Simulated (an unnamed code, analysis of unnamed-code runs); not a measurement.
## BiBr3 (C2/m): a line between two Br sites for an added hole

Aim: the energy barrier that a trapped hole meets when it moves from one Br atom to another one nearby in BiBr3 (C2/m). The model is a cell of 64 host atoms.

Main program and level: unnamed code; plane-wave PAW DFT, PBEsol+U; relaxation of all atoms of a supercell at fixed charge in a uniform background; PAW set soft_1.

## Step 1: The structure

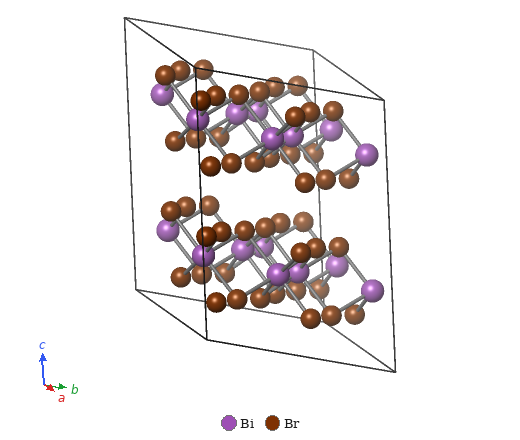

The starting structure, seen slightly off an axis (bismuth purple, bromine brown). Bonds to atoms that aren't drawn are left out.

The cell holds 64 atoms: 16 Bi and 48 Br. Cell: a = 14.430 Å, b = 14.430 Å, c = 14.083 Å, α = 99.5°, β = 99.5°, γ = 119.9°. It derives from BiBr3 (space group C2/m). Nearest the centre at fractional (0.339, 0.427, 0.249): Br7 at 2.05 Å, Br6 at 2.05 Å, Br19 at 3.47 Å, Br53 at 3.50 Å, Bi25 at 3.52 Å, Br4 at 3.73 Å, Br8 at 3.88 Å, Br56 at 4.35 Å.

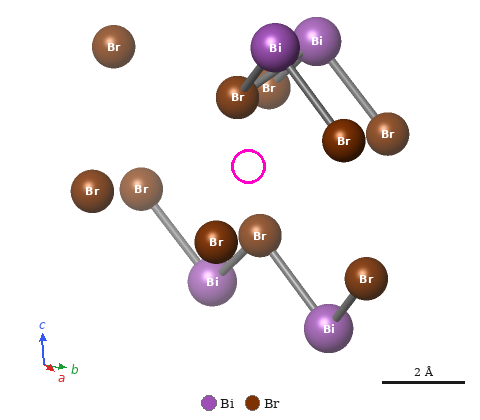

The atoms within 5 Å of the centre. A ring marks the centre wherever it is empty. Bonds to atoms that aren't drawn are left out.

Hubbard terms: Br p 8.0 eV. They were chosen, not fitted, to curb self-interaction in the shells named, the trial site's among them. The two sites are Br7 and Br6. The cell's shortest repeat is 14.1 Å.

## Step 2: The cell without the carrier

The neutral cell is relaxed first, from small random displacements, so that bond lengths and moments with the carrier can be set beside those of a relaxed cell without it.

The input, neutral.relax/input.yaml:

```yaml
crystal:
  lattice:
    - [7.22556468, -12.49088468, 0.07154981]
    - [7.22556468, 12.49088468, 0.07154981]
    - [-4.75998536, 0.0, 13.25448105]
  atoms:
    - { symbol: Bi, position: [0.416645, 0.083355, 0.0] }
    - { symbol: Bi, position: [0.083355, 0.416645, 0.0] }
    - { symbol: Br, position: [0.210084, 0.033864, 0.375564] }
    - { symbol: Br, position: [0.466136, 0.289916, 0.124436] }
    - { symbol: Br, position: [0.033864, 0.210084, 0.375564] }
    - { symbol: Br, position: [0.289916, 0.466136, 0.124436] }
    - { symbol: Br, position: [0.38785, 0.38785, 0.373749] }
    - { symbol: Br, position: [0.11215, 0.11215, 0.126251] }
    - { symbol: Bi, position: [0.416645, 0.083355, 0.5] }
    - { symbol: Bi, position: [0.083355, 0.416645, 0.5] }
    - { symbol: Br, position: [0.210084, 0.033864, 0.875564] }
    - { symbol: Br, position: [0.466136, 0.289916, 0.624436] }
    - { symbol: Br, position: [0.033864, 0.210084, 0.875564] }
    - { symbol: Br, position: [0.289916, 0.466136, 0.624436] }
    - { symbol: Br, position: [0.38785, 0.38785, 0.873749] }
    - { symbol: Br, position: [0.11215, 0.11215, 0.626251] }
    - { symbol: Bi, position: [0.416645, 0.583355, 0.0] }
    - { symbol: Bi, position: [0.083355, 0.916645, 0.0] }
    - { symbol: Br, position: [0.210084, 0.533864, 0.375564] }
    - { symbol: Br, position: [0.466136, 0.789916, 0.124436] }
    - { symbol: Br, position: [0.033864, 0.710084, 0.375564] }
    - { symbol: Br, position: [0.289916, 0.966136, 0.124436] }
    - { symbol: Br, position: [0.38785, 0.88785, 0.373749] }
    - { symbol: Br, position: [0.11215, 0.61215, 0.126251] }
    - { symbol: Bi, position: [0.416645, 0.583355, 0.5] }
    - { symbol: Bi, position: [0.083355, 0.916645, 0.5] }
    - { symbol: Br, position: [0.210084, 0.533864, 0.875564] }
    - { symbol: Br, position: [0.466136, 0.789916, 0.624436] }
    - { symbol: Br, position: [0.033864, 0.710084, 0.875564] }
    - { symbol: Br, position: [0.289916, 0.966136, 0.624436] }
    - { symbol: Br, position: [0.38785, 0.88785, 0.873749] }
    - { symbol: Br, position: [0.11215, 0.61215, 0.626251] }
    - { symbol: Bi, position: [0.916645, 0.083355, 0.0] }
    - { symbol: Bi, position: [0.583355, 0.416645, 0.0] }
    - { symbol: Br, position: [0.710084, 0.033864, 0.375564] }
    - { symbol: Br, position: [0.966136, 0.289916, 0.124436] }
    - { symbol: Br, position: [0.533864, 0.210084, 0.375564] }
    - { symbol: Br, position: [0.789916, 0.466136, 0.124436] }
    - { symbol: Br, position: [0.88785, 0.38785, 0.373749] }
    - { symbol: Br, position: [0.61215, 0.11215, 0.126251] }
    - { symbol: Bi, position: [0.916645, 0.083355, 0.5] }
    - { symbol: Bi, position: [0.583355, 0.416645, 0.5] }
    - { symbol: Br, position: [0.710084, 0.033864, 0.875564] }
    - { symbol: Br, position: [0.966136, 0.289916, 0.624436] }
    - { symbol: Br, position: [0.533864, 0.210084, 0.875564] }
    - { symbol: Br, position: [0.789916, 0.466136, 0.624436] }
    - { symbol: Br, position: [0.88785, 0.38785, 0.873749] }
    - { symbol: Br, position: [0.61215, 0.11215, 0.626251] }
    - { symbol: Bi, position: [0.916645, 0.583355, 0.0] }
    - { symbol: Bi, position: [0.583355, 0.916645, 0.0] }
    - { symbol: Br, position: [0.710084, 0.533864, 0.375564] }
    - { symbol: Br, position: [0.966136, 0.789916, 0.124436] }
    - { symbol: Br, position: [0.533864, 0.710084, 0.375564] }
    - { symbol: Br, position: [0.789916, 0.966136, 0.124436] }
    - { symbol: Br, position: [0.88785, 0.88785, 0.373749] }
    - { symbol: Br, position: [0.61215, 0.61215, 0.126251] }
    - { symbol: Bi, position: [0.916645, 0.583355, 0.5] }
    - { symbol: Bi, position: [0.583355, 0.916645, 0.5] }
    - { symbol: Br, position: [0.710084, 0.533864, 0.875564] }
    - { symbol: Br, position: [0.966136, 0.789916, 0.624436] }
    - { symbol: Br, position: [0.533864, 0.710084, 0.875564] }
    - { symbol: Br, position: [0.789916, 0.966136, 0.624436] }
    - { symbol: Br, position: [0.88785, 0.88785, 0.873749] }
    - { symbol: Br, position: [0.61215, 0.61215, 0.626251] }
basis:
  ecutwfc: 420
  xc_grid: 2
hamiltonian:
  xc: pbesol
  hubbard:
    sites: [{ species: Br, l: p, u_eff: 8.0 }]
    projectors: ortho-atomic
  pseudopotentials: { kind: paw, paw: { folder: soft_1 }, xc_functional: pbe }
kpoints:
  mp_grid: { grid: [1, 1, 1] }
scf:
  occupations: { method: fermi_dirac, width: 0.01 }
  max_iter: 120
  lower_state_search: "off"
output:
  forces: true
relax:
  f_tol: 0.02
  max_steps: 70
  random_displacement: { amplitude: 0.04, seed: 2136 }
checkpoint:
  write: "../neutral.relax.run"
  compress: false
  write_wavefunctions: true
  write_every: 100000
```

The run is started by

```console
$ dft run input.yaml --threads 8 --pin off --max-ram 17899MiB --backend cpu --events-out ev --progress --plain --runs-dir out
```

Numbers of over 12 decimals in the logs are rounded to 6 here.

The program printed:

```text
[... repeated set-up lines and file paths are left out, and long positions are rounded to six places ...]
Engine: dft, aarch64-unknown-linux-gnu
Pseudopotentials: kind: paw
Pseudopotential: Bi, paw, valence charge 15, recommended cutoff 420 eV (normal), soft_1/Bi.paw
Pseudopotential: Br, paw, valence charge 7, recommended cutoff 420 eV (normal), soft_1/Br.paw
Functional definition: PBEsol
  exchange = pbesol_x
  correlation = pbesol_c
Crystal: 64 atoms, lattice volume = 2401.040 Å³
Basis set: ecut = 420 eV, 46943 PW (Γ), exchange–correlation on 200×200×192 points (8 copies of the dense FFT grid, shifted against one another)
Bands: 352, of which v1, the nominal top of the filled ones, is band 288 counted from 1 (287 counted from 0)
Symmetry: 1 space group operations
k-points: 1
Non-local potential: Bi, projectors of the file, l = 0: 2, l = 1: 2, l = 2: 2, l = 3: 1
Non-local potential: Br, projectors of the file, l = 0: 2, l = 1: 2, l = 2: 2
PAW form: soft (Blöchl's): semilocal exchange-correlation on the pseudo side does not see the compensation charge
PAW frozen core: Bi, regenerated for the run's functional, and the local potential with it (the file was generated under x = pbe(κ = 0.804, μ = 0.219515), c = pbe(β = 0.066725))
PAW frozen core: Br, regenerated for the run's functional, and the local potential with it (the file was generated under x = pbe(κ = 0.804, μ = 0.219515), c = pbe(β = 0.066725))
PAW one-centre angular grid: Bi, 590 points (default); XC on 64 Gauss nodes
PAW one-centre angular grid: Br, 110 points (default); XC on 64 Gauss nodes
[...]
[... 1 atom left out ...]
  atom   6  Br    -0.00243928     0.00006967    -0.00152509
  atom   7  Br    -0.00013867     0.00567070     0.00036987
  atom   8  Br     0.00172348    -0.00036097    -0.00018309
  [... 8 atoms left out ...]
  atom  17  Bi     0.00025605     0.00064406    -0.00020675
  [... 1 atom left out ...]
  atom  19  Br     0.00148108    -0.00339261    -0.00423430
  [... 5 atoms left out ...]
  atom  25  Bi     0.00047993    -0.00091996    -0.00056955
  [... 27 atoms left out ...]
  atom  53  Br    -0.00335295    -0.00188546    -0.00279893
  [... 2 atoms left out ...]
  atom  56  Br     0.00027674     0.00193312    -0.00056590
  [... 8 atoms left out ...]
  max |Σ_I F_I| component: 6.45e-5 eV/Å
--- Band table (eV) ---
  k-point 0: bands = ["-21.8328", "-21.8326", "-21.8325", "-21.8322", [... 344 left out ...] "9.5064", "9.5405", "9.6479", "9.6574"]
Occupation matrices written to <dir>
--- Relaxed structure (4 steps of the walk, 4 accepted, 0 SCFs on fresh bases) ---
  F+E_penalty+E_count = -327211.50759115 eV   max|allowed force component| = 5.966e-3 eV/Å
  atoms:
    - { symbol: Bi, position: [0.416652, 0.083475, -0.000171] }
    - { symbol: Bi, position: [0.083834, 0.417206, 0.000130] }
    [... 1 atom left out ...]
    - { symbol: Br, position: [0.463449, 0.289466, 0.120386] }
    [... 1 atom left out ...]
    - { symbol: Br, position: [0.289598, 0.463365, 0.120603] }
    - { symbol: Br, position: [0.386777, 0.386302, 0.377733] }
    - { symbol: Br, position: [0.112849, 0.113350, 0.121322] }
    [... 8 atoms left out ...]
    - { symbol: Bi, position: [0.417162, 0.583124, -0.000467] }
    [... 1 atom left out ...]
    - { symbol: Br, position: [0.211084, 0.537226, 0.379074] }
    [... 5 atoms left out ...]
    - { symbol: Bi, position: [0.416800, 0.583050, 0.499374] }
    [... 27 atoms left out ...]
    - { symbol: Br, position: [0.537102, 0.711303, 0.378905] }
    [... 2 atoms left out ...]
    - { symbol: Br, position: [0.613982, 0.613597, 0.121097] }
    [... 8 atoms left out ...]
[key lines of the parts left out:]
SCF converged after 6 iterations
Free energy (F): -327211.507591 eV
Fermi energy:    1.567347 eV
```

Run time: 43 s. Hardware: 8 threads of Arm Neoverse V2, shared host; peak memory 2.8 GiB; 5.3 min of CPU time.

The largest displacement from an ideal site is 0.079 Å.

(Continued in part 2 of 3.)

[Logs are printed without paths, hosts, clocks, repeated set-up lines and the standing remarks that a program may print on its own settings, such as how far it seeks lower states.]

[Hosts, paths, dates, database ids (printed as entryN), source tags and the programs' standing remarks are cut or masked in the printed files.]
